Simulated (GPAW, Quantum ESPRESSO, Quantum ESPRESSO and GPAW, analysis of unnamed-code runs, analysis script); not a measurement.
# Mg_Al in AlP (F-43m): one cell, two programs (Quantum ESPRESSO and GPAW)

How far apart do two plane-wave programs put the levels and formation energies of Mg_Al in AlP (F-43m)? Both take a cell of 54 host atoms with 1 Al taken out and 1 Mg put in.

Main program and level: Quantum ESPRESSO and GPAW; two programs on one cell.

## (1) Starting point

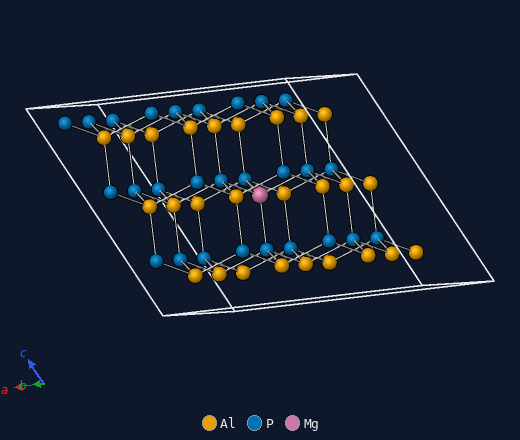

Start, viewed from a free direction; aluminium orange, phosphorus blue, magnesium pink.

The cell holds 54 atoms: 26 Al, 27 P and 1 Mg. Its edges and angles: a = 11.598 Å, b = 11.598 Å, c = 11.598 Å, α = 60.0°, β = 60.0°, γ = 60.0°. It derives from AlP (space group F-43m). Nearest the centre at fractional (0.333, 0.667, 0.667): Mg35 at 0.00 Å, P30 at 2.37 Å, P34 at 2.37 Å, P18 at 2.37 Å, P36 at 2.37 Å, Al53 at 3.87 Å, Al47 at 3.87 Å, Al51 at 3.87 Å.

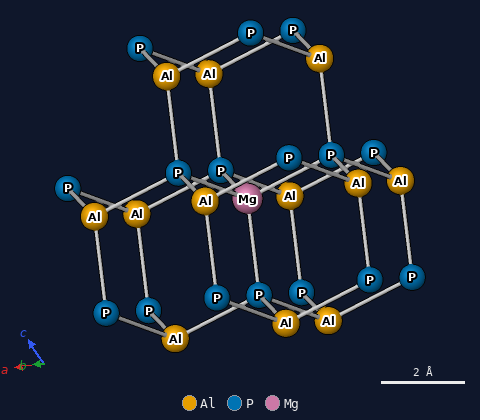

The atoms within 5 Å of the centre.

Structure file:

```xyz
54
Lattice="0.0000 8.2014 8.2014 8.2014 0.0000 8.2014 8.2014 8.2014 0.0000" Properties=species:S:1:pos:R:3 pbc="T T T"
Al    0.0000    0.0000    0.0000
P     1.3669    1.3669    1.3669
Al    2.7338    2.7338    0.0000
P     4.1007    4.1007    1.3669
Al    5.4676    5.4676    0.0000
P     6.8345    6.8345    1.3669
Al    2.7338    0.0000    2.7338
P     4.1007    1.3669    4.1007
Al    5.4676    2.7338    2.7338
P     6.8345    4.1007    4.1007
Al    8.2014    5.4676    2.7338
P     9.5683    6.8345    4.1007
Al    5.4676    0.0000    5.4676
P     6.8345    1.3669    6.8345
Al    8.2014    2.7338    5.4676
P     9.5683    4.1007    6.8345
Al   10.9352    5.4676    5.4676
P    12.3020    6.8345    6.8345
Al    0.0000    2.7338    2.7338
P     1.3669    4.1007    4.1007
Al    2.7338    5.4676    2.7338
P     4.1007    6.8345    4.1007
Al    5.4676    8.2014    2.7338
P     6.8345    9.5683    4.1007
Al    2.7338    2.7338    5.4676
P     4.1007    4.1007    6.8345
Al    5.4676    5.4676    5.4676
P     6.8345    6.8345    6.8345
Al    8.2014    8.2014    5.4676
P     9.5683    9.5683    6.8345
Al    5.4676    2.7338    8.2014
P     6.8345    4.1007    9.5683
Al    8.2014    5.4676    8.2014
P     9.5683    6.8345    9.5683
Mg   10.9352    8.2014    8.2014
P    12.3020    9.5683    9.5683
Al    0.0000    5.4676    5.4676
P     1.3669    6.8345    6.8345
Al    2.7338    8.2014    5.4676
P     4.1007    9.5683    6.8345
Al    5.4676   10.9352    5.4676
P     6.8345   12.3020    6.8345
Al    2.7338    5.4676    8.2014
P     4.1007    6.8345    9.5683
Al    5.4676    8.2014    8.2014
P     6.8345    9.5683    9.5683
Al    8.2014   10.9352    8.2014
P     9.5683   12.3020    9.5683
Al    5.4676    5.4676   10.9352
P     6.8345    6.8345   12.3020
Al    8.2014    8.2014   10.9352
P     9.5683    9.5683   12.3020
Al   10.9352   10.9352   10.9352
P    12.3020   12.3020   12.3020
```

Known beforehand: the electronic dielectric constant, 8.58, and the static one, 10.80, from a response run on this crystal (DFPT, PBEsol, ph.x of Quantum ESPRESSO) at that run's own cell.

The cell's shortest repeat is 11.6 Å.

## (2) Quantum ESPRESSO: the charge states

Each charge needs its own total energy at its own relaxed structure. The first state starts from small random displacements of the atoms near the defect, and the others from the structure of a charge already relaxed. A uniform background keeps charged cells neutral.

Method: Quantum ESPRESSO plane-wave DFT, PBEsol, GBRV 1.5 PBEsol potentials. One state in full; the table below says how the others differ.

File pw.in:

```
&CONTROL
  calculation = 'relax'
  prefix = 'pwscf'
  outdir = './tmp'
  pseudo_dir = './pseudo'
  tprnfor = .true.
  disk_io = 'low'
  nstep = 70
  forc_conv_thr = 0.00097
  etot_conv_thr = 0.0001
/
&SYSTEM
  ibrav = 0
  nat = 54
  ntyp = 3
  ecutwfc = 40
  ecutrho = 324
  nbnd = 116
  occupations = 'fixed'
  tot_charge = -1
  nosym = .true.
/
&ELECTRONS
  conv_thr = 5d-08
  electron_maxstep = 100
  mixing_beta = 0.5
/
&IONS
  ion_dynamics = 'bfgs'
/
ATOMIC_SPECIES
Al    26.9815 al_pbesol_v1.uspp.F.UPF
P     30.9738 p_pbesol_v1.5.uspp.F.UPF
Mg    24.3050 mg_pbesol_v1.4.uspp.F.UPF
CELL_PARAMETERS angstrom
   0.0000000000    8.2013631476    8.2013631476
   8.2013631476    0.0000000000    8.2013631476
   8.2013631476    8.2013631476    0.0000000000
ATOMIC_POSITIONS crystal
Al     0.0000000000    0.0000000000    0.0000000000
P      0.0833333334    0.0833333334    0.0833333334
[... 14 atom lines left out ...]
Al     0.0000000000    0.6666666667    0.6666666667
P      0.0784882467    0.7528386253    0.7496574430
[... 4 atom lines left out ...]
Al     0.3333333333    0.0000000000    0.6666666667
[... 5 atom lines left out ...]
Al     0.3333333333    0.3333333333    0.6666666667
P      0.4125886992    0.4164483295    0.7497752550
[... 2 atom lines left out ...]
Al     0.3333333333    0.6666666667    0.3333333333
P      0.4132542241    0.7486776416    0.4165275433
Mg     0.3334929099    0.6681227690    0.6699647366
P      0.4143464564    0.7551692398    0.7492843547
[... 10 atom lines left out ...]
Al     0.6666666667    0.3333333333    0.6666666667
[... 3 atom lines left out ...]
Al     0.6666666667    0.6666666667    0.3333333333
[... 1 atom line left out ...]
Al     0.6666666667    0.6666666667    0.6666666667
P      0.7500000000    0.7500000000    0.7500000000
K_POINTS crystal
1
0.25 0.25 0.25 1.0
```

File pp_potential.in:

```
&INPUTPP
  prefix = 'pwscf'
  outdir = './tmp'
  filplot = 'potential.dat'
  plot_num = 11
/
&PLOT
  nfile = 1
  filepp(1) = 'potential.dat'
  iflag = 3
  output_format = 6
  fileout = 'potential.cube'
/
```

On the command line:

```bash
$ OMP_NUM_THREADS=1 mpirun -n 4 pw.x -in pw.in > pw.out
$ OMP_NUM_THREADS=1 mpirun -n 4 pp.x -in pp_potential.in > pp_potential.out
```

Log:

```text
[shortened: banners, details of potentials and solvers, and blank lines are left out]
     bravais-lattice index     =            0
     lattice parameter (alat)  =      21.9179  a.u.
     unit-cell volume          =    7445.3432 (a.u.)^3
     number of atoms/cell      =           54
     number of atomic types    =            3
     number of electrons       =       224.00
     number of Kohn-Sham states=          116
     kinetic-energy cutoff     =      40.0000  Ry
     charge density cutoff     =     324.0000  Ry
     scf convergence threshold =      5.0E-08
     mixing beta               =       0.5000
     number of iterations used =            8  plain     mixing
     energy convergence thresh.=      1.0E-04
     force convergence thresh. =      9.7E-04
     Exchange-correlation= SLA  PW   PSX  PSC
                           (   1   4  10   8   0   0   0)
     nstep                     =           70
     crystal axes: (cart. coord. in units of alat)
               a(1) = (   0.000000   0.707107   0.707107 )
[...]
total energy              =    -717.76211354 Ry
     estimated scf accuracy    <          1.5E-09 Ry
     iteration #  7     ecut=    40.00 Ry     beta= 0.50
[...]
k = 0.1768 0.1768 0.1768 ( 31782 PWs)   bands (ev):
   -68.8098 -35.7852 -35.7814 -35.7803  -6.4913  -5.9098  -5.5728  -5.5725
[...]
highest occupied, lowest unoccupied level (ev):     5.0353    6.9732
!    total energy              =    -717.76211354 Ry
     estimated scf accuracy    <          6.3E-11 Ry
[...]
convergence has been achieved in   7 iterations
     Forces acting on atoms (cartesian axes, Ry/au):
     atom    1 type  1   force =    -0.00017867   -0.00014431    0.00009163
[...]
Total force =     0.003049     Total SCF correction =     0.000017
[...]
bfgs converged in   9 scf cycles and   8 bfgs steps
[...]
End of BFGS Geometry Optimization
     Final energy             =    -717.7621135389 Ry
[...]
ATOMIC_POSITIONS (crystal)
Al               0.0003321743       -0.0005099717       -0.0004474896
[...]
JOB DONE.
```

Wall time 11 min (4 MPI ranks of Arm Neoverse V2, shared host); peak memory 3.8 GiB; 46 min of CPU time.

The runs, on 4 MPI ranks of Arm Neoverse V2, shared host:

```tsv
charge	moment held (μB)	k-points	occupations	outcome	force calls	largest force component (eV/Å)	time
−1	no spin	one point at (¼, ¼, ¼)	fixed	converged	9	0.022	11 min
−1	no spin	2×2×2 shifted by half a step	fixed	converged	1	0.12	5.3 min
0	1	one point at (¼, ¼, ¼)	fixed	not converged	-	-	18 min
0	1	one point at (¼, ¼, ¼)	0.01 eV wide	converged	10	0.021	27 min
0	1	2×2×2 shifted by half a step	0.01 eV wide	converged	1	0.12	10 min
```

## (3) GPAW: the charge states

Each charge needs its own total energy at its own relaxed structure. GPAW starts from the structures that Quantum ESPRESSO relaxed in the same cell. A uniform background keeps charged cells neutral.

Method: GPAW plane-wave PAW DFT, PBEsol. One state in full; the table below says how the others differ.

File run.py:

```python
import numpy as np
from ase.io import read, write
from ase.parallel import parprint, world
from gpaw import GPAW, PW
from gpaw import setup_paths
from ase.optimize import BFGS

setup_paths.insert(0, '.')
atoms = read('POSCAR')
calc = GPAW(mode=PW(550),
            xc='PBEsol',
            kpts=[[0.25, 0.25, 0.25]],
            charge=-1,
            occupations={'name': 'fermi-dirac', 'width': 0.001},
            nbands=120,
            convergence={'density': 1e-05, 'forces': 0.001},
            maxiter=150,
            symmetry='off',
            txt='gpaw.txt')
atoms.calc = calc
opt = BFGS(atoms, trajectory='relax.traj', logfile='-')
done = opt.run(fmax=0.025, steps=80)
parprint('Converged:', done)
energy = atoms.get_potential_energy()
forces = atoms.get_forces()
parprint(f'Energy: {energy:.6f} eV, largest force {np.linalg.norm(forces, axis=1).max():.4f} eV/A')
calc.write('gs.gpw')
write('final.xyz', atoms)
for s in range(calc.get_number_of_spins()):
    parprint('Levels (eV), spin', s, calc.get_eigenvalues(kpt=0, spin=s)[-16:].round(3))
field = calc.get_electrostatic_potential()
if world.rank == 0:
    np.save('potential.npy', field)
field = calc.get_pseudo_density()
if world.rank == 0:
    np.save('density.npy', field)
```

File POSCAR:

```
Al P  Al P  Al P  Al P  Al P  Al P  Al P  Al P  Al P  Al P  Al P  Al P  Al P  Al P  Al P  Al P  Al P  Mg P  Al P  Al P  Al P  Al P  Al P  Al P  Al P  Al P  Al P 
 1.0000000000000000
     0.0000000000000000    8.2013631478790092    8.2013631478790092
     8.2013631478790092    0.0000000000000000    8.2013631478790092
     8.2013631478790092    8.2013631478790092    0.0000000000000000
 Al  P   Al  P   Al  P   Al  P   Al  P   Al  P   Al  P   Al  P   Al  P   Al  P   Al  P   Al  P   Al  P   Al  P   Al  P   Al  P   Al  P   Mg  P   Al  P   Al  P   Al  P   Al  P   Al  P   Al  P   Al  P   Al  P   Al  P  
   1   1   1   1   1   1   1   1   1   1   1   1   1   1   1   1   1   1   1   1   1   1   1   1   1   1   1   1   1   1   1   1   1   1   1   1   1   1   1   1   1   1   1   1   1   1   1   1   1   1   1   1   1   1
Direct
  0.0003321742952272 -0.0005099717041398 -0.0004474896363424
  0.0835683920177651  0.0833351387600123  0.0833313434620136
[... 15 atom lines left out ...]
  0.0718382699633246  0.7542788763608116  0.7537003225497139
[... 2 atom lines left out ...]
  0.3346285095199285 -0.0019604855429867  0.3321729192996254
[... 3 atom lines left out ...]
  0.3345215790855979  0.3319756566817266 -0.0015253839299305
[... 3 atom lines left out ...]
  0.3342994315944655  0.3321772563686895  0.6678079623461365
  0.4191303352177922  0.4071336439900545  0.7534799820484012
  0.3344899169328419  0.6681335244506256 -0.0016045758591307
[... 2 atom lines left out ...]
  0.4192052880499246  0.7530217474292281  0.4074608164823652
  0.3320570139485140  0.6674995810872658  0.6679059950344937
  0.4200225757573190  0.7548272123108255  0.7537416637663651
[... 10 atom lines left out ...]
  0.6641381765836052  0.3325554252330875  0.6681382365629103
[... 3 atom lines left out ...]
  0.6642375723068631  0.6680748674621941  0.3324684404128687
[... 1 atom line left out ...]
  0.6647111152474928  0.6681850906981327  0.6679237408139052
  0.7500430057983712  0.7496432527859752  0.7496301156896286
```

On the command line:

```bash
$ gpaw-setup -f PBEsol Al Mg P
$ OMP_NUM_THREADS=1 mpirun -n 4 gpaw python run.py > stdout
```

Log:

```text
[shortened: banners, details of potentials and solvers, and blank lines are left out]
Input parameters:
  mode=PW(ecut=550.0),
  charge=-1,
  convergence={'density': 1e-05, 'forces': 0.001},
  kpts=KPoints(kpts=array([[0.25, 0.25, 0.25]])),
  maxiter=150,
  nbands=120,
  occupations=Occupations(name='fermi-dirac', width=0.001),
  symmetry=Symmetry(point_group=False, time_reversal=False),
  xc=XC(name='PBEsol')
Atoms  # Å, Bohr magnetons
|    | symbol |         x |         y |         z |    initial magnetic moments |
|  0 |     Al | -0.007852 | -0.000946 | -0.001458 | ( 0.0000,  0.0000,  0.0000) |
[...]
Unit cell  # Å
| periodic |        x |        y |        z |   lengths |    angles |
|      yes | 0.000000 | 8.201363 | 8.201363 | 11.598479 | 60.000000 |
|      yes | 8.201363 | 0.000000 | 8.201363 | 11.598479 | 60.000000 |
|      yes | 8.201363 | 8.201363 | 0.000000 | 11.598479 | 60.000000 |
Number of symmetries: 1
[...]
Fermi level: 5.590
[...]
| band index |      eig [eV] | occ [0-2] |
|          0 |       -69.703 |     2.000 |
[...]
Gap: 1.938 eV
[...]
Forces  # eV/Ang
|        x |        y |        z |
| -0.00511 | -0.00400 |  0.00205 |  # Al   0
[...]
SCF iterations
|iter     | |      energy | eigst |  dens |force |
[...]
Converged in 8 steps
[...]
Energy contributions relative to reference atoms: (reference = -427527.083288)
Energy contributions:
  Kinetic:         434.979895
  Coulomb:        -364.588321
  Zero:             -0.583944
  External:          0.000000
  Xc:             -353.047568
  Entropy:          -0.000000
[...]
Free energy:    -283.239938
  Extrapolated:   -283.239938
[...]
Fermi level: 5.590
[...]
| band index |      eig [eV] | occ [0-2] |
|          0 |       -69.695 |     2.000 |
[...]
Gap: 1.939 eV
[...]
Forces  # eV/Ang
|        x |        y |        z |
|  0.00262 | -0.00088 |  0.00028 |  # Al   0
[key lines of the parts left out:]
dipole moment: (164.572371, 78.722345, 79.006431)  # |e|*Ang
```

The runs, on 4 MPI ranks of Arm Neoverse V2, shared host:

```tsv
charge	moment held (μB)	k-points	occupations	outcome	force calls	largest force component (eV/Å)
−1	no spin	one point at (¼, ¼, ¼)	0.001 eV wide	converged	3	0.017
−1	no spin	2×2×2 shifted by half a step	0.001 eV wide	converged	1	0.097
0	1	one point at (¼, ¼, ¼)	0.01 eV wide	converged	3	0.019
0	1	2×2×2 shifted by half a step	0.01 eV wide	converged	1	0.11
```

## (4) Corrections

A charged cell interacts with its periodic copies and the background. The energy of a point charge, screened by the host's static dielectric constant, removes the leading part. The potential at far atoms (Gaussian weight of 0.7 Å), less the host's and less the model's, gives a shift, which enters times the charge. Each program has its own host run, band edges and elemental references.

Quantum ESPRESSO, by state, in eV:

```tsv
charge	moment (μB)	energy over the host, electrons at the valence top	point-charge term	shift at far sites	its spread	correction
−1	0	-1610.20	0.186	0.013	0.017	0.174
0	1	-1610.22	0.000	-0.049	0.010	0.000
```

GPAW, by state, in eV:

```tsv
charge	moment (μB)	energy over the host, electrons at the valence top	point-charge term	shift at far sites	its spread	correction
−1	0	3.655	0.186	-0.015	0.017	0.201
0	1	3.665	0.000	-0.075	0.009	0.000
```

## (5) Side by side

Gap and levels in eV, each from its own valence top; in brackets without the correction:

```tsv
program	gap	(0/−1)
Quantum ESPRESSO	1.450	0.187 (0.014)
GPAW	1.446	0.191 (-0.011)
```

Formation energies in eV, Fermi level at the valence top, the exchanged atoms taken from or given to their elements:

```tsv
charge	Quantum ESPRESSO	GPAW	difference
0	1.405	1.405	0.000
−1	1.592	1.596	0.004
```

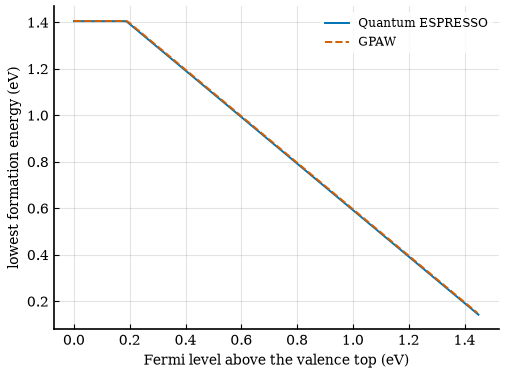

Lowest formation energy against the Fermi level, by program.

## (6) What came out

| Item | Value |
| --- | --- |
| difference in the gap | 0.004 eV |
| largest difference in a level | 0.004 eV |
| largest difference in a formation energy | 0.004 eV |

What this shows: The corrected levels differ by at most 0.004 eV, the gaps by 0.004 eV and the formation energies by 0.004 eV. Quantum ESPRESSO gives (0/−1) at 0.19 eV from the valence top, in doubt (see the remarks), in a gap of 1.45 eV (charges −1 to 0 were run). GPAW gives (0/−1) at 0.19 eV from the valence top, in doubt (see the remarks), in a gap of 1.45 eV (charges −1 to 0 were run). From the first structures the second relaxations gained under 0.001 eV. The remarks that follow take the numbers of Quantum ESPRESSO. (0/−1) stands at 0.19 eV corrected and at 0.06 eV with the shift of the neutral cell alone; the second value is within 0.25 eV of a band edge or past it. The correction assumes a bound carrier. At charge 0 the farther half of the atoms holds 39 % of the site moments, so the unpaired carrier is spread over the cell. At charge 0 the lowest empty level stands within 0.1 eV of the host's valence top or under it, so that hole isn't clearly bound. At the relaxations' single k-point the defect-free supercell missed the unit cell's energy by 0.09 eV an atom, so the energies were taken again on a 2×2×2 mesh, where forces reach 0.12 eV/Å: the structures are not quite minima there. Under P-rich conditions the lowest formation energy of the charges run is negative for Fermi levels from 0.45 to 1.45 eV. The foreign element is taken from its own standard phase; compounds that it forms with the host's elements would lower its chemical potential, for oxides and fluorides by several eV, and raise these energies as much. Core time for the states listed: 4.8 h with Quantum ESPRESSO, the first from displaced ideal sites and the others chained to it, on shared hosts. Agreement tests the programs, not the model: both share the functional, the cell, the sampling and the correction. Limits: PBEsol makes the gap too small and tends to spread out bound carriers; force components of up to 0.12 eV/Å remain in a run at the final settings.

[Logs are printed without paths, hosts, clocks, repeated set-up lines and the standing remarks that a program may print on its own settings, such as how far it seeks lower states.]

[Hosts, paths, dates, database ids (printed as entryN), source tags and the programs' standing remarks are cut or masked in the printed files.]

[Where a table of states has a column of steps, it counts the stored structures, which are thinned; the runs took as many ionic steps or more.]

[For some hosts the program warned that the k-mesh of the response run may be too coarse for force constants and the static dielectric constant; such warnings are not shown here.]

[This study's Quantum ESPRESSO runs used version 7.5.]
